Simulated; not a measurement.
**Single-point calculation, with input and output: In**

In (slab, 3 atoms in the cell), computed with DFT PBE, scalar-relativistic, plane waves, PAW, no spin polarisation.

The structure derives from a Materials Project entry. It belongs to a series of runs on one base structure; here: clean surface. Figures and captions count atoms from 1; the log counts them from 0 in places.

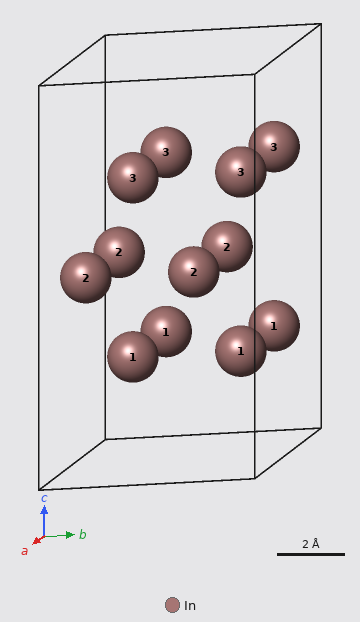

The structure (spheres-only view of the 2 × 2 repeat of the cell, with the vacuum cut short, seen slightly off an axis; atoms are numbered from 1 in the order of the input).

### Input
```yaml
crystal:
  lattice:
    - [3.33548478, 0.0, 0.0]
    - [-1.66774239, 2.88861456, 0.0]
    - [0.0, 0.0, 25.5091428959]
  atoms:
    - { symbol: In, position: [0.333333333, 0.6666666659, 0.3920163073] }
    - { symbol: In, position: [0.666666667, 0.333333333, 0.5011340361] }
    - { symbol: In, position: [0.333333333, 0.6666666659, 0.6103183907] }
basis:
  ecutwfc: 420
  fft_grid_basis: typed
kpoints:
  mp_grid: { grid: [36, 36, 1] }
hamiltonian:
  xc: pbe
scf:
  occupations: { method: gaussian, width: 0.1 }
output:
  forces: true
  eigenvalues: true
  band_densities:
    - { e_range: [-2.0, -1.0] }
    - { e_range: [-1.0, -0.5] }
    - { e_range: [-0.5, -0.25] }
    - { e_range: [-0.25, 0.0] }
    - { e_range: [0.0, 0.25] }
    - { e_range: [0.25, 0.5] }
    - { e_range: [0.5, 1.0] }
    - { e_range: [1.0, 1.5] }
  band_residual_tolerance: 1.0e-05
  write_potential: true
  elf: true
  write_density: true
  volumetric_format: npy
efield:
  axis: 3
  dipole_correction: true
  ramp_width: 0.04
checkpoint:
  read: start.run
  write: ck
  compress: false
  write_wavefunctions: false
  write_every: 100000
```

Run as:
```bash
dft run input.yaml --threads 1 --pin off --max-ram 2211MiB --backend cpu --events-out ev --progress --plain --runs-dir out
```

### Log
```
Engine: dft, x86_64-unknown-linux-gnu
Pseudopotentials: kind: paw
Pseudopotential: In, paw, valence charge 13, recommended cutoff 420 eV (normal), In.paw
Functional definition: PBE
  parameter kappa = 0.804
  parameter beta = 0.06672455060314922
  exchange = pbe_x(kappa = kappa, mu = beta*pi^2/3)
  correlation = pbe_c(beta = beta)
Crystal: 3 atoms, lattice volume = 245.779 Å³
Basis set: ecut = 420 eV, 4861 PW (Γ), exchange–correlation on 48×48×360 points (8 copies of the dense FFT grid, shifted against one another)
Bands: 24, of which v1, the nominal top of the filled ones, is band 20 counted from 1 (19 counted from 0)
Symmetry: 6 space group operations
Space group: P3m1 (ITA 156), of the structure as read, at distance tolerance 6.3e-5 Å
k-points: 127 of 1296 (time reversal used)
Non-local potential: In, projectors of the file, l = 0: 2, l = 1: 2, l = 2: 2, l = 3: 2
PAW form: soft (Blöchl's): semilocal exchange-correlation on the pseudo side does not see the compensation charge
PAW one-centre angular grid: In, 590 points (default); XC on 64 Gauss nodes
Initial density: read from a saved state, or passed on in memory by an earlier SCF of this step, an earlier step, the calling program or the single point that the run made first
Stability of the state it starts from, as read at its close in the unpolarized treatment: not read negative (Ritz values of 1 − χ₀K, real part plus size of imaginary part, from 1.1 to 1.1, by its mixing steps under the symmetry group of the SCF that read it)
Initial wavefunctions: pseudopotential atomic-orbital guess
Functional: x = pbe(κ = 0.804, μ = 0.2195149727645171), c = pbe(β = 0.06672455060314922)
iter 1 solved again at ethr=9.12e-5 eV; its pass at ethr=3.10e-3 eV (dr2=3.56e-2 eV) is discarded
SCF iter   1: F=—  HF=-16793.197854 eV  |F-HF|=—  |Δ(HF+E_count)|=         —  Δρ=1.16e-3  dr2=3.75e-2  ethr=9.12e-5  p=0.000 e·Å  D=2.49e-5 V/Å  ΔV_dip=-0.00 eV  dr2_dipole=5.04e-7  V_vac-E_F(+/−)=3.81/3.81 eV  ⟨swp⟩=1.3  Hψ=18579  notcnv=0
efield: sawtooth ramp at fractional position 0.9800 (handed on by an earlier solve), width 0.0400; the density the first Hamiltonian is built on has a dipole p = 0.000 e·Å; the dipole correction subtracts the counter field D = 2.49e-5 V/Å, which shifts the + side's vacuum level by -0.00 eV against the − side's; the planar-averaged density in the ramp window peaks in size at 2.0e-8 e/Å³
preconditioner: auto → LDOS  [metal: Δε(μ)=0.010 eV  Ē_g=14.544 eV  σ=0.100 eV  W_gap=0.05  n_scr=16 (ndim 8)  ℏωp=14.8 eV  f_vac=0.616  D(μ)=1.98/eV (n_scr^D=8)  β→1.0]
SCF iter   2: F=—  HF=-16793.192088 eV  |F-HF|=—  |Δ(HF+E_count)|=   5.77e-3  Δρ=3.54e-4  dr2=1.25e-3  ethr=9.12e-5  p=0.000 e·Å  D=3.76e-5 V/Å  ΔV_dip=-0.00 eV  dr2_dipole=1.07e-8  V_vac-E_F(+/−)=3.76/3.76 eV  ⟨swp⟩=1.9  Hψ=3418  notcnv=0  defer=2
SCF iter   3: F=—  HF=-16793.192095 eV  |F-HF|=—  |Δ(HF+E_count)|=   7.64e-6  Δρ=1.98e-4  dr2=2.59e-4  ethr=3.21e-6  p=0.000 e·Å  D=3.45e-5 V/Å  ΔV_dip=-0.00 eV  dr2_dipole=5.80e-9  V_vac-E_F(+/−)=3.76/3.76 eV  ⟨swp⟩=3.0  Hψ=5901  notcnv=0  defer=3
SCF iter   4: F=—  HF=-16793.192061 eV  |F-HF|=—  |Δ(HF+E_count)|=   3.46e-5  Δρ=7.78e-5  dr2=1.92e-5  ethr=6.65e-7  p=0.000 e·Å  D=3.37e-5 V/Å  ΔV_dip=-0.00 eV  dr2_dipole=2.27e-9  V_vac-E_F(+/−)=3.75/3.75 eV  ⟨swp⟩=2.0  Hψ=5642  notcnv=0  defer=3
SCF iter   5: F=—  HF=-16793.192019 eV  |F-HF|=—  |Δ(HF+E_count)|=   4.22e-5  Δρ=1.30e-5  dr2=3.70e-7  ethr=4.93e-8  p=0.000 e·Å  D=3.10e-5 V/Å  ΔV_dip=-0.00 eV  dr2_dipole=9.47e-11  V_vac-E_F(+/−)=3.75/3.75 eV  ⟨swp⟩=2.0  Hψ=5520  notcnv=0  defer=1
SCF iter   6: F=-16793.192019 eV  HF=-16793.192019 eV  |F-HF|=7.87e-8  |Δ(HF+E_count)|=   2.38e-7  Δρ=4.96e-6  dr2=5.96e-8  ethr=2.56e-10  p=0.000 e·Å  D=3.11e-5 V/Å  ΔV_dip=-0.00 eV  dr2_dipole=7.13e-11  V_vac-E_F(+/−)=3.75/3.75 eV  ⟨swp⟩=17.8  Hψ=29121  notcnv=0
SCF 1 converged in 6 iterations: F = -16793.192019 eV  dr2 = 5.96e-8
  greatest PAW one-centre occupation: 0.982 electrons in one spin orbital (limit 2), on the In atom at site 2 (counted from 0), in its partial waves of l = 2
```

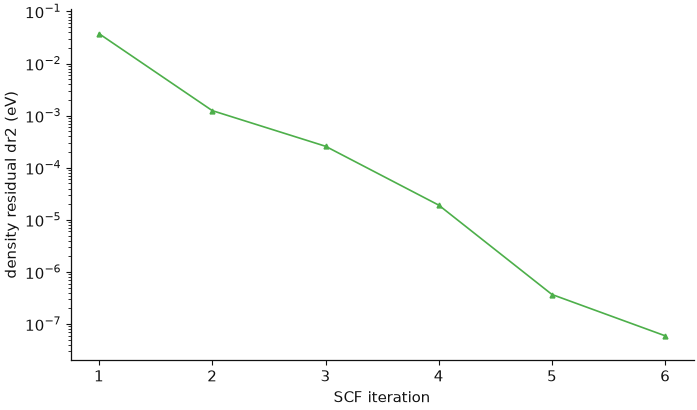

Convergence of the self-consistent field: density residual dr2 against the SCF iteration. The residual falls at every step.

```
NSCF: frozen V_eff on 71 k-points
efield: sawtooth ramp at fractional position 0.9800 (kept from the solve that this one continues, or follows in the run), width 0.0400; the density the first Hamiltonian is built on has a dipole p = 0.000 e·Å; the dipole correction subtracts the counter field D = 3.11e-5 V/Å, which shifts the + side's vacuum level by -0.00 eV against the − side's; the planar-averaged density in the ramp window peaks in size at 4.1e-8 e/Å³
WARN: The output density's exchange-correlation potential varies sharply where the density is thin. Do not read a vacuum level from v_tot or v_xc, or from such a field of the output density. On a cell that repeats whose density bears no net charge and no dipole along the vacuum's axis use v_es (v_loc + v_h of the components); under efield.dipole_correction with no amplitude use v_es + v_field, which holds any external_charges[].barrier, or the levels of the report's work_function block, which leave it out; under a non-zero efield.amplitude the vacuum is tilted and has no level; on a cell that repeats and bears such a dipole with no correction it is tilted too, and efield.dipole_correction with no amplitude gives each side of its ramp a level where efield: is served; in a cell that repeats whose density bears a net charge (total_charge, or a fill off its count) it is curved and has none; of a slab under crystal.periodic whose density bears no net charge use v_es, which has a level on each side, short of where the two are joined; of another it falls or rises all the way out and has none; of a slab beside external_charges read slab_vacuum_level instead, which it has where they leave it neutral. The grid or the basis barely resolves most such structure, and the values can differ between equally converged runs; as a rule a tighter scf.convergence.dr2_threshold does not remove it. Where the density itself ripples (under the LDA too) a higher basis.ecutwfc lessens it. The files hold the spikes' plane waves up to the density's cutoff. Files: v_tot_of_output_density and the like, and their columns of v_z.tsv (output.write_potential); v_xc_of_output_density and the like, and their columns of v_comp_z.tsv (output.write_potential_components). Measured: with its Gaussian average of σ = 0.25 Å subtracted twice, the exchange-correlation potential is over 0.1 eV at 2 of the grid points where the equally averaged density (valence and model cores) is under 1e-3 e/Å³, and 0.194 eV at the most among them, at an averaged density of 2.8e-9 e/Å³. The input density's (outcome.potential() and, of a run that writes arrays, v_tot and v_xc) is over 0.1 eV, so measured, at 361 points of its own thin density, 0.168 eV at the most. See output.write_potential in the manual, Limitations
SCF converged after 6 iterations
Free energy (F): -16793.192019 eV
Harris-Foulkes:  -16793.192019 eV  (|F-HF|=7.87e-8)
Internal energy: -16793.181792 eV  (E = F + TS)
E sigma→0 (E₀):  -16793.186905 eV
Entropy (-TS):   -0.010227 eV (-3.409 meV/atom)
Fermi energy:    0.746263 eV
Dipole field:    D = 0.000021 V/Å  (p = 0.000028 e·Å, saw-weighted, corrected)
Work function:   Φ+ = 3.7537 eV   Φ− = 3.7542 eV
Levels:          The Fermi level and band energies are counted from a zero that moves with the ramp; work functions are not
--- Per-component energies (eV) ---
  E_band       = -439.113333
  E_kinetic    = 721.556257
  E_local      = -31874.868067  (includes V_loc(G=0)·N_el)
  E_nonlocal   = 1097.842592
  E_hartree    = 15404.926888
  E_xc         = -646.817897
  E_vxc        = -298.171805  (∫ρ·V_xc dr)
  E_paw        = -12455.431179  (= ΣΔE_a)
  E_vpaw       = -895.326544  (= ΣTr[D̂ρ^β])
  E_aug_tail   = 0.000075  (compensation charges beyond the density's cutoff)
  E_efield     = 0.000000  (sawtooth field / dipole correction)
  E_vefield    = -0.000024  (∫n·V_field dr)
  E_ewald      = 10959.609539
  E_smearing   = -0.010227  (= −TS)
  E_closure    = 0.000000  (closes the sum)
  Σ components = -16793.192019   (vs F -16793.192019, Δ=0.00e0)
--- Forces (eV/Å), atoms counted from 1 ---
  atom   1  In     0.00000000    -0.00000000     0.04114138
  atom   2  In     0.00000000     0.00000000     0.00225644
  atom   3  In     0.00000000    -0.00000000    -0.04339527
  max |Σ_I F_I| component: 2.55e-6 eV/Å
--- Band table (eV; the first three rows and the last of 127) ---
  k-point 0: bands = ["-13.9340", "-13.9230", "-13.8916", "-13.8543", "-13.8543", "-13.8462", "-13.8462", "-13.8301", "-13.8301", "-13.7252", "-13.7252", "-13.6714", "-13.6714", "-13.6085", "-13.6085", "-8.2205", "-6.9692", "-5.0435", "-1.4833", "1.3598", "3.7090", "4.3221", "5.0378", "5.1523"]
  k-point 1: bands = ["-13.9327", "-13.9218", "-13.8909", "-13.8546", "-13.8522", "-13.8467", "-13.8443", "-13.8301", "-13.8280", "-13.7263", "-13.7257", "-13.6725", "-13.6716", "-13.6100", "-13.6084", "-8.2055", "-6.9543", "-5.0297", "-1.4670", "1.3738", "3.7225", "4.3361", "5.0517", "5.1659"]
  k-point 2: bands = ["-13.9294", "-13.9185", "-13.8891", "-13.8551", "-13.8480", "-13.8461", "-13.8385", "-13.8300", "-13.8218", "-13.7295", "-13.7272", "-13.6757", "-13.6721", "-13.6145", "-13.6081", "-8.1605", "-6.9098", "-4.9883", "-1.4182", "1.4160", "3.7631", "4.3778", "5.0933", "5.2066"]
  k-point 126: bands = ["-13.9233", "-13.8852", "-13.8724", "-13.8057", "-13.8050", "-13.7944", "-13.7412", "-13.7357", "-13.7209", "-13.7196", "-13.6967", "-13.6593", "-13.6513", "-13.6338", "-13.5923", "-2.1512", "-2.1294", "-1.4745", "-0.5504", "0.0024", "0.5985", "0.9722", "1.7143", "2.1003"]
--- Band densities, each state counted as filled ---
  window                                       electrons  max residual (eV)  cut levels
  e_range: [-2, -1]                             1.322531             3.3e-9           0
  e_range: [-1, -0.5]                           0.794753             4.9e-7           0
  e_range: [-0.5, -0.25]                        0.324074             1.6e-6           0
  e_range: [-0.25, 0]                           0.373457             1.6e-6           0
  e_range: [0, 0.25]                            0.466049             3.6e-6           0
  e_range: [0.25, 0.5]                          0.296296             3.2e-6           0
  e_range: [0.5, 1]                             0.875000             3.2e-6           0
  e_range: [1, 1.5]                             1.021605             3.2e-6           0
```

### File band_densities.tsv
```
# window	n_electrons	max_residual_ev	n_cut_levels
# fermi_ev = 0.746263
# range_zeros_ev = 0.746263
# range_zeros_ev: from where a range's energies are measured, in spin up and in spin down where the run solves two channels
e_range_-2_-1	1.322531	3.289e-9	0
e_range_-1_-0.5	0.794753	4.851e-7	0
e_range_-0.5_-0.25	0.324074	1.606e-6	0
e_range_-0.25_0	0.373457	1.647e-6	0
e_range_0_0.25	0.466049	3.648e-6	0
e_range_0.25_0.5	0.296296	3.180e-6	0
e_range_0.5_1	0.875000	3.162e-6	0
e_range_1_1.5	1.021605	3.176e-6	0
```

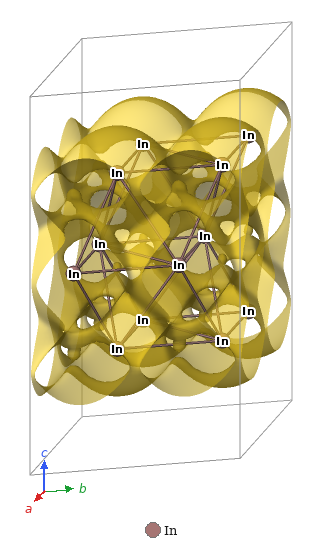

Isosurface of the valence pseudo-density at 0.1 e/Å³ (yellow), seen slightly off an axis. Sticks mark near contacts. At this value the density is joined into sheets; it holds about 95 % of the electrons treated as valence (semicore included). On the grid the lowest density along these lines, outside the cores, is 0.13 e/Å³ (In–In, 3.34 Å) and 0.12 e/Å³ (In–In, 3.38 Å). Core electrons are frozen (PAW), so the fields are smoothed inside the atomic spheres.

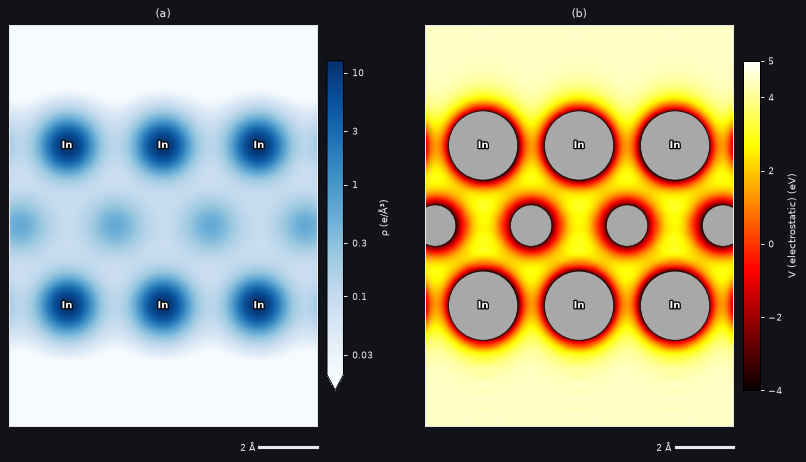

(a) valence pseudo-density; (b) electrostatic potential energy of an electron on the (11̄0) plane of the calculation cell, a cut from vacuum to vacuum. Grey discs, where drawn, cover atomic cores. Atoms in the plane: In. In–In (3.34 Å): ρ at the midpoint is about 0.13 e/Å³. The density dies away to nearly zero in the vacuum.

### Results in brief

| quantity | value |
| --- | --- |
| outcome | converged |
| electrons treated | 39 |
| free energy | −16793.1920 eV |
| work function, top face | 3.75 eV |
| work function, bottom face | 3.75 eV |
| Fermi energy | 0.746 eV |
| gap on the k-point mesh | none (metallic) |
| work function (upper face) | 3.75 eV |
| largest force (length of the vector) | 0.043 eV/Å |
| hardware | 1 thread of Intel Xeon (Sapphire Rapids), 64 GiB of memory available, shared host |
| wall time | 90 s |
| peak memory | 0.9 GiB |

Notes on the run: the exchange-correlation potential is rough where the density is thin.
